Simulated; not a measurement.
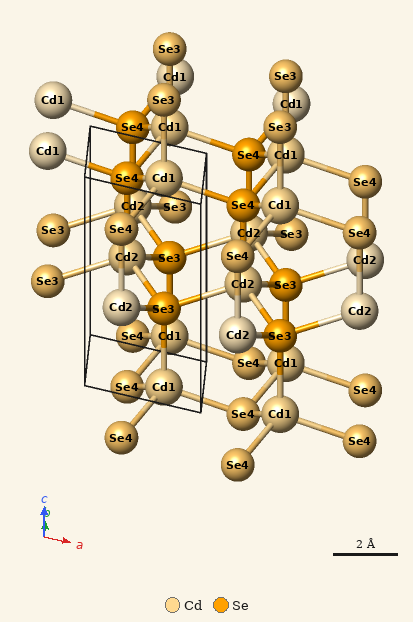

Figure 1. The structure (ball-and-stick view of the cell of the calculation, repeated 2 × 2 × 1, seen at an oblique angle; neighbours outside the cell are drawn fainter; atoms are numbered from 1 in the order of the input). An atom can appear more than once, as a periodic image. Near neighbours in the periodic cell (some may lie outside the picture): Cd has 4 Se at 2.66 Å; Se has 4 Cd at 2.66 Å.

Single-point calculation, with input and output: CdSe

System: CdSe (4 atoms in the cell).
Method: DFT, r2SCAN, plane waves, PAW, no spin polarisation.

The structure derives from an entry of the Crystallography Open Database. Figures and captions count atoms from 1; the log counts them from 0 in places.

**The input**
```yaml
crystal:
  lattice:
    - [4.339003186171, 0.0, 0.0]
    - [-2.169501593085, 3.757686986325, 0.0]
    - [0.0, 0.0, 7.0811144699]
  atoms:
    - { symbol: Cd, position: [0.6666666666667, 0.3333333333333, -0.0003349498] }
    - { symbol: Cd, position: [0.3333333333333, 0.6666666666667, 0.4996650502] }
    - { symbol: Se, position: [0.6666666666667, 0.3333333333333, 0.3753349498] }
    - { symbol: Se, position: [0.3333333333333, 0.6666666666667, 0.8753349498] }
basis:
  ecutwfc: 500
  ecutrho_ratio: 4
kpoints:
  mp_grid: { grid: [10, 10, 6] }
hamiltonian:
  xc: r2scan
scf:
  occupations: { method: gaussian, width: 0.05 }
output:
  forces: true
  stress: true
  write_density: true
  write_potential: true
  elf: true
  volumetric_format: npy
```

Launched with:
```bash
dft run input.yaml --threads 4 --pin off --max-ram 7168MiB --backend cpu --events-out ev --progress --plain --runs-dir out
```

**Log**
```
Engine: dft, aarch64-unknown-linux-gnu
Pseudopotentials: kind: paw
Pseudopotential: Cd, paw, valence charge 20, recommended cutoff 500 eV (meta_gga), Cd.paw
Pseudopotential: Se, paw, valence charge 16, recommended cutoff 500 eV (meta_gga), Se.paw
Functional definition: r2SCAN
  parameter k0 = 0.174
  parameter k1 = 0.065
  parameter a1 = 4.9479
  exchange = r2scan_x(k0 = k0, k1 = k1, a1 = a1)
  correlation = r2scan_c
Crystal: 4 atoms, lattice volume = 115.455 Å³
Basis set: ecut = 500 eV, 2875 PW (Γ), exchange–correlation on 128×128×216 points (64 copies of the dense FFT grid, shifted against one another)
Bands: 44, of which v1, the nominal top of the filled ones, is band 36 counted from 1 (35 counted from 0)
Symmetry: 12 space group operations
Space group: P63mc (ITA 186), of the structure as read, at distance tolerance 4.9e-5 Å
k-points: 56 of 600 (time reversal used)
Non-local potential: Cd, projectors of the file, l = 0: 3, l = 1: 2, l = 2: 2, l = 3: 1
Non-local potential: Se, projectors of the file, l = 0: 2, l = 1: 2, l = 2: 3, l = 3: 1
PAW form: soft (Blöchl's): semilocal exchange-correlation on the pseudo side does not see the compensation charge
PAW frozen core: Cd, regenerated for the run's functional (the file was generated under x = pbe(κ = 0.804, μ = 0.2195149727645171), c = pbe(β = 0.06672455060314922))
PAW frozen core: Se, regenerated for the run's functional (the file was generated under x = pbe(κ = 0.804, μ = 0.2195149727645171), c = pbe(β = 0.06672455060314922))
PAW one-centre angular grid: Cd, 590 points (default); XC on 160 Gauss nodes
PAW one-centre angular grid: Se, 590 points (default); XC on 160 Gauss nodes
Initial density: superposition of atomic densities (neutral atoms: chi_scale 0, normalization atom), corrected by the library's trained network
Initial wavefunctions: pseudopotential atomic-orbital guess
Functional: x = r2scan, c = r2scan; τ floored in thin density (d = 2e-4 eV/Å³)
SCF iter   1: F=—  HF=-27495.656966 eV  |F-HF|=—  |Δ(HF+E_count)|=         —  Δρ=5.21e-3  dr2=1.97e-2  dr2_τ=3.01e-2  ethr=1.77e-3  ⟨swp⟩=6.3  Hψ=9041  notcnv=0  defer=39
preconditioner: auto → Resta (q_TF=auto, 2.522 Å⁻¹)  ε∞=3.7  [insulator: Δε(μ)=1.109 eV  Ē_g=12.734 eV  σ=0.050 eV  W_gap=1.00  n_scr=34 (ndim 8)  ℏωp=20.7 eV  f_vac=0.210  D(μ)=0.00/eV (n_scr^D=0)  ε∞_Penn≈3.7]
SCF iter   2: F=—  HF=-27495.671610 eV  |F-HF|=—  |Δ(HF+E_count)|=   1.46e-2  Δρ=2.88e-3  dr2=5.03e-3  dr2_τ=9.78e-4  ethr=2.74e-5  ⟨swp⟩=2.0  Hψ=4764  notcnv=0  defer=164
SCF iter   3: F=—  HF=-27495.673646 eV  |F-HF|=—  |Δ(HF+E_count)|=   2.04e-3  Δρ=9.16e-4  dr2=7.76e-4  dr2_τ=6.02e-5  ethr=6.99e-6  ⟨swp⟩=2.3  Hψ=3590  notcnv=0  defer=164
SCF iter   4: F=—  HF=-27495.673961 eV  |F-HF|=—  |Δ(HF+E_count)|=   3.14e-4  Δρ=1.89e-4  dr2=4.19e-5  dr2_τ=2.52e-6  ethr=1.08e-6  ⟨swp⟩=2.3  Hψ=3578  notcnv=0  defer=164
SCF iter   5: F=—  HF=-27495.673998 eV  |F-HF|=—  |Δ(HF+E_count)|=   3.71e-5  Δρ=6.70e-5  dr2=7.15e-6  dr2_τ=1.56e-7  ethr=5.83e-8  ⟨swp⟩=2.7  Hψ=4006  notcnv=0  defer=164
SCF iter   6: F=—  HF=-27495.674001 eV  |F-HF|=—  |Δ(HF+E_count)|=   2.99e-6  Δρ=1.74e-5  dr2=3.36e-7  dr2_τ=9.50e-9  ethr=9.93e-9  ⟨swp⟩=2.0  Hψ=3304  notcnv=0  defer=164
SCF iter   7: F=-27495.674001 eV  HF=-27495.674001 eV  |F-HF|=1.40e-8  |Δ(HF+E_count)|=   2.04e-7  Δρ=4.08e-6  dr2=1.95e-8  dr2_τ=8.24e-10  ethr=1.39e-10  ⟨swp⟩=12.0  Hψ=16226  notcnv=0
SCF 1 converged in 7 iterations: F = -27495.674001 eV  dr2 = 1.95e-8
  greatest PAW one-centre occupation: 1.001 electrons in one spin orbital (limit 2), on the Cd atom at site 1 (counted from 0), in its partial waves of l = 1
SCF converged after 7 iterations
Free energy (F): -27495.674001 eV
Harris-Foulkes:  -27495.674001 eV  (|F-HF|=1.40e-8)
Internal energy: -27495.674001 eV  (E = F + TS)
E sigma→0 (E₀):  -27495.674001 eV
Fermi energy:    7.367003 eV
--- Per-component energies (eV) ---
  E_band       = -1877.751163
  E_kinetic    = 1248.287865
  E_local      = -12902.827700  (includes V_loc(G=0)·N_el)
  E_nonlocal   = -1121.316921
  E_hartree    = 6132.806142
  E_xc         = -533.101707
  E_vxc        = -703.060867  (∫ρ·V_xc dr)
  E_paw        = -12062.851674  (= ΣΔE_a)
  E_vpaw       = -709.490346  (= ΣTr[D̂ρ^β])
  E_aug_tail   = -0.000409  (compensation charges beyond the density's cutoff)
  E_vtau       = 45.035498  (kinetic-family band-sum trace: ∫τ·v_τ [+ j·A + Jᵃ·Aᵃ] dr)
  E_ewald      = -8252.010515
  E_core_change = -4.659082  (= ΣΔE_core)
  E_smearing   = -0.000000  (= −TS)
  E_closure    = 0.000000  (closes the sum)
  Σ components = -27495.674001   (vs F -27495.674001, Δ=0.00e0)
--- Forces (eV/Å), atoms counted from 1 ---
  atom   1  Cd     0.00000000    -0.00000000    -0.00289631
  atom   2  Cd    -0.00000000     0.00000000    -0.00289631
  atom   3  Se     0.00000000    -0.00000000     0.00288234
  atom   4  Se    -0.00000000     0.00000000     0.00288234
  max |Σ_I F_I| component: 2.79e-5 eV/Å
--- Stress (GPa, compression-positive) ---
        0.005120       0.000000      -0.000000
        0.000000       0.005120       0.000000
       -0.000000       0.000000      -0.002874
  P = ⅓ Tr σ = 0.0025 GPa (0.025 kbar)
--- Band table (eV; the first three rows and the last of 56) ---
  k-point 0: bands = ["-97.5495", "-97.5495", "-57.7098", "-57.7098", "-57.7098", "-57.7097", "-57.7097", "-57.7096", "-40.4809", "-40.4809", "-40.4802", "-40.4802", "-40.4802", "-40.4802", "-40.4760", "-40.4760", "-40.4760", "-40.4760", "-6.0500", "-5.6873", "-1.2958", "-1.2891", "-1.2891", "-1.2214", "-1.2214", "-0.9629", "-0.9629", "-0.9059", "-0.9059", "-0.6407", "2.5565", "6.0813", "6.0813", "6.7680", "6.8145", "6.8145", "7.9180", "9.4683", "13.2144", "13.2144", "13.5051", "14.3797", "14.3797", "14.8487"]
  k-point 1: bands = ["-97.5496", "-97.5495", "-57.7098", "-57.7098", "-57.7098", "-57.7097", "-57.7097", "-57.7096", "-40.4809", "-40.4809", "-40.4802", "-40.4802", "-40.4802", "-40.4802", "-40.4760", "-40.4760", "-40.4760", "-40.4760", "-6.0255", "-5.7111", "-1.2856", "-1.2856", "-1.2763", "-1.2270", "-1.2270", "-0.9583", "-0.9583", "-0.9089", "-0.9089", "-0.7286", "2.7942", "6.1269", "6.1269", "6.1558", "6.7614", "6.7614", "8.4873", "9.5121", "13.2432", "13.2485", "13.2485", "14.2338", "14.2338", "14.5042"]
  k-point 2: bands = ["-97.5495", "-97.5495", "-57.7098", "-57.7098", "-57.7098", "-57.7098", "-57.7098", "-57.7096", "-40.4809", "-40.4809", "-40.4802", "-40.4802", "-40.4802", "-40.4802", "-40.4760", "-40.4760", "-40.4760", "-40.4760", "-5.9586", "-5.7767", "-1.2752", "-1.2752", "-1.2414", "-1.2414", "-1.2122", "-0.9462", "-0.9462", "-0.9176", "-0.9176", "-0.9154", "3.4131", "5.2012", "6.2538", "6.2538", "6.6196", "6.6196", "9.2288", "9.6080", "12.9080", "13.3688", "13.3688", "13.7524", "13.9150", "13.9150"]
  k-point 55: bands = ["-97.5496", "-97.5496", "-57.7100", "-57.7100", "-57.7099", "-57.7099", "-57.7097", "-57.7097", "-40.4809", "-40.4809", "-40.4802", "-40.4802", "-40.4802", "-40.4802", "-40.4760", "-40.4760", "-40.4760", "-40.4760", "-5.6051", "-5.6051", "-1.1486", "-1.1486", "-1.1338", "-1.1338", "-0.9708", "-0.9708", "-0.9420", "-0.9420", "-0.5356", "-0.5356", "2.8496", "2.8496", "4.5222", "4.5222", "5.7158", "5.7158", "10.9893", "10.9893", "12.9185", "12.9185", "13.5024", "13.5024", "15.6073", "15.6073"]
```

**File rho_z.tsv**
```
# z_ang	rho[e/angstrom^3]
# format = dft-planar-average/11
# lattice	4.339003186	-0.000000000	0.000000000
# lattice	-2.169501593	3.757686986	0.000000000
# lattice	0.000000000	0.000000000	7.081114470
# sites	4
# site	48	2.169501593	1.252562329	-0.002371818
# site	48	0.000000000	2.505124658	3.538185417
# site	34	2.169501593	1.252562329	2.657789744
# site	34	0.000000000	2.505124658	6.198346979
0.000000	1.381828e0
0.131132	1.263039e0
0.262263	1.016937e0
0.393395	7.226425e-1
0.524527	4.581186e-1
0.655659	2.678325e-1
0.786790	1.553188e-1
0.917922	9.888477e-2
1.049054	7.374948e-2
1.180186	6.493774e-2
1.311317	6.591043e-2
1.442449	7.432871e-2
1.573581	8.958211e-2
1.704713	1.122297e-1
1.835844	1.427527e-1
1.966976	1.895100e-1
2.098108	2.747911e-1
2.229240	4.358957e-1
2.360371	7.065243e-1
2.491503	1.042499e0
2.622635	1.278597e0
2.753767	1.273692e0
2.884898	1.105279e0
3.016030	9.858664e-1
3.147162	1.028833e0
3.278294	1.187207e0
3.409425	1.340964e0
3.540557	1.381828e0
3.671689	1.263039e0
3.802821	1.016937e0
3.933952	7.226425e-1
4.065084	4.581186e-1
4.196216	2.678325e-1
4.327348	1.553188e-1
4.458479	9.888477e-2
4.589611	7.374948e-2
4.720743	6.493774e-2
4.851875	6.591043e-2
4.983006	7.432871e-2
5.114138	8.958211e-2
5.245270	1.122297e-1
5.376402	1.427527e-1
5.507533	1.895100e-1
5.638665	2.747911e-1
5.769797	4.358957e-1
5.900929	7.065243e-1
6.032060	1.042499e0
6.163192	1.278597e0
6.294324	1.273692e0
6.425456	1.105279e0
6.556587	9.858664e-1
6.687719	1.028833e0
6.818851	1.187207e0
6.949983	1.340964e0
```

**File v_z.tsv**
```
# z_ang	v_es[eV]	v_tot[eV]
# format = dft-planar-average/11
# xc	r2scan
# density_cutoff_ev	2000
# datasets	Cd=:simpson_from_first_knot:soft:shift=0	Se=:simpson_from_first_knot:soft:shift=0
# lattice	4.339003186	-0.000000000	0.000000000
# lattice	-2.169501593	3.757686986	0.000000000
# lattice	0.000000000	0.000000000	7.081114470
# sites	4
# site	48	2.169501593	1.252562329	-0.002371818
# site	48	0.000000000	2.505124658	3.538185417
# site	34	2.169501593	1.252562329	2.657789744
# site	34	0.000000000	2.505124658	6.198346979
0.000000	3.024945e0	-8.998877e0
0.131132	3.900199e0	-7.544465e0
0.262263	4.708108e0	-6.001822e0
0.393395	5.531056e0	-4.276316e0
0.524527	6.415119e0	-2.361094e0
0.655659	7.378166e0	-3.475741e-1
0.786790	8.406500e0	1.586443e0
0.917922	9.401574e0	3.110379e0
1.049054	1.019720e1	4.092766e0
1.180186	1.069907e1	4.607987e0
1.311317	1.096601e1	4.935027e0
1.442449	1.102563e1	4.811017e0
1.573581	1.084768e1	4.276198e0
1.704713	1.031811e1	3.357961e0
1.835844	9.394467e0	1.855347e0
1.966976	8.354235e0	2.095484e-1
2.098108	7.486728e0	-1.300886e0
2.229240	6.825332e0	-2.566556e0
2.360371	6.254346e0	-3.739625e0
2.491503	5.627922e0	-4.923863e0
2.622635	4.824586e0	-6.234737e0
2.753767	3.907249e0	-7.659795e0
2.884898	3.034539e0	-8.942484e0
3.016030	2.330583e0	-9.954882e0
3.147162	1.883086e0	-1.060817e1
3.278294	1.814188e0	-1.074026e1
3.409425	2.227699e0	-1.015694e1
3.540557	3.024945e0	-8.998877e0
3.671689	3.900199e0	-7.544465e0
3.802821	4.708108e0	-6.001822e0
3.933952	5.531056e0	-4.276316e0
4.065084	6.415119e0	-2.361094e0
4.196216	7.378166e0	-3.475741e-1
4.327348	8.406500e0	1.586443e0
4.458479	9.401574e0	3.110379e0
4.589611	1.019720e1	4.092766e0
4.720743	1.069907e1	4.607987e0
4.851875	1.096601e1	4.935027e0
4.983006	1.102563e1	4.811017e0
5.114138	1.084768e1	4.276198e0
5.245270	1.031811e1	3.357961e0
5.376402	9.394467e0	1.855347e0
5.507533	8.354235e0	2.095484e-1
5.638665	7.486728e0	-1.300886e0
5.769797	6.825332e0	-2.566556e0
5.900929	6.254346e0	-3.739625e0
6.032060	5.627922e0	-4.923863e0
6.163192	4.824586e0	-6.234737e0
6.294324	3.907249e0	-7.659795e0
6.425456	3.034539e0	-8.942484e0
6.556587	2.330583e0	-9.954882e0
6.687719	1.883086e0	-1.060817e1
6.818851	1.814188e0	-1.074026e1
6.949983	2.227699e0	-1.015694e1
```

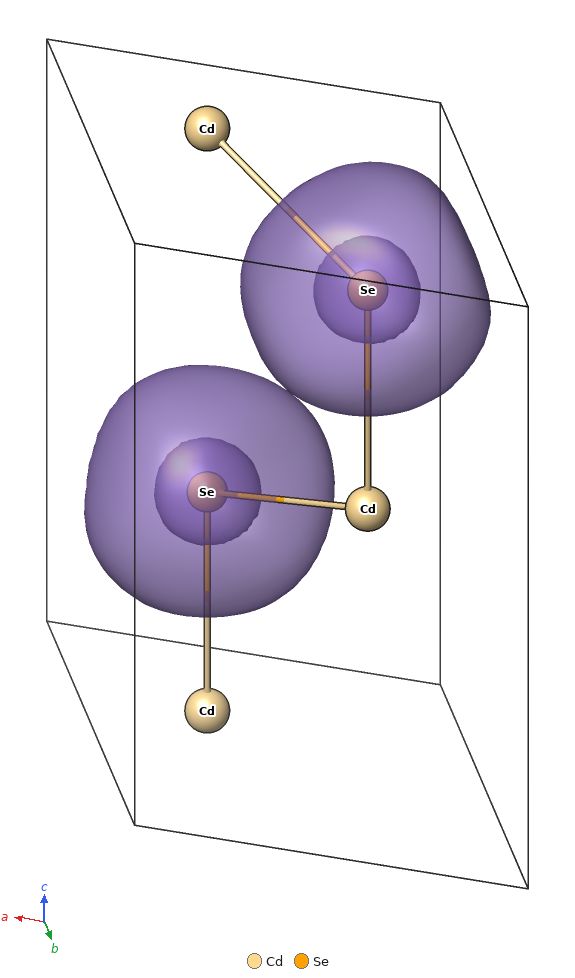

Figure 2. Isosurface of the ELF at 0.65 (purple), seen at an oblique angle. Core shells and regions of very low density are left out. Sticks mark near contacts. The outline is the cell set on symmetry axes. Profiles from the grid: Cd–Se (2.66 Å): the ELF is about 0.40 at the midpoint. The fields are those of the smooth PAW valence density.

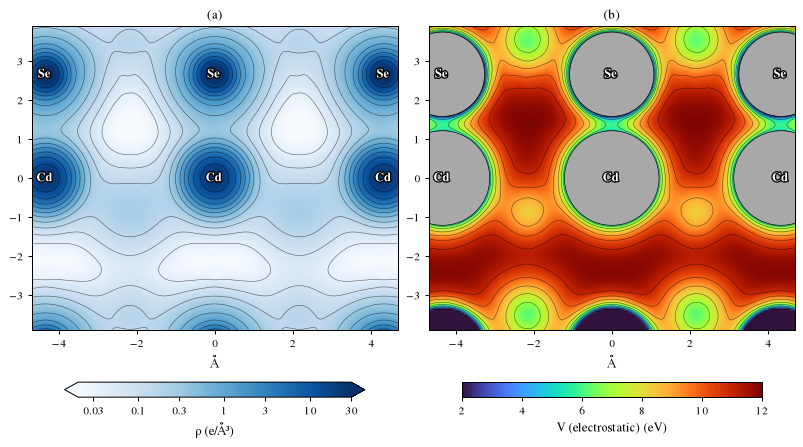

Figure 3. (a) valence charge density (pseudo); (b) electrostatic potential (local pseudopotential plus Hartree) felt by an electron on the (100) plane of the conventional cell. Grey discs, where drawn, cover atomic cores. Atoms in the plane: Cd and Se. Cd–Se (2.66 Å): the density is about 0.37 e/Å³ at the midpoint. Away from the nuclei the density in this plane falls to 0.02 e/Å³ at its lowest. Outside the cores the potential energy rises away from the atoms and is highest about 2.4 Å from the nearest atoms; outside the discs it spans about 9 eV, and its zero is arbitrary.

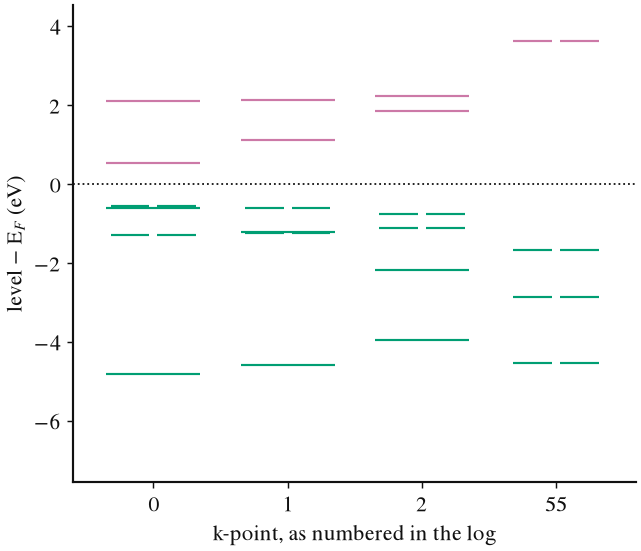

Figure 4. Kohn–Sham levels near the Fermi level (dotted) at the few k-points that the log prints; levels within 0.02 eV of each other stand side by side. Among these points the highest filled and lowest empty levels are 1.10 eV apart, which is the gap on the mesh.

**Key numbers**

| quantity | value |
| --- | --- |
| outcome | converged |
| space group (tolerance 0.01 Å) | P6₃mc (186) |
| electrons treated | 72 |
| free energy | −27495.6740 eV |
| Fermi energy | 7.367 eV |
| gap on the k-point mesh | 1.10 eV |
| pressure | 0.00 GPa |
| largest force (length of the vector) | 0.003 eV/Å |
| hardware | 4 threads of Arm Neoverse V2, 24 GiB of memory available, shared host |
| wall time | 18 s (CPU time 70 s) |
| peak memory | 0.74 GiB |

Settings chosen away from the usual ones: hamiltonian.xc = "r2scan".
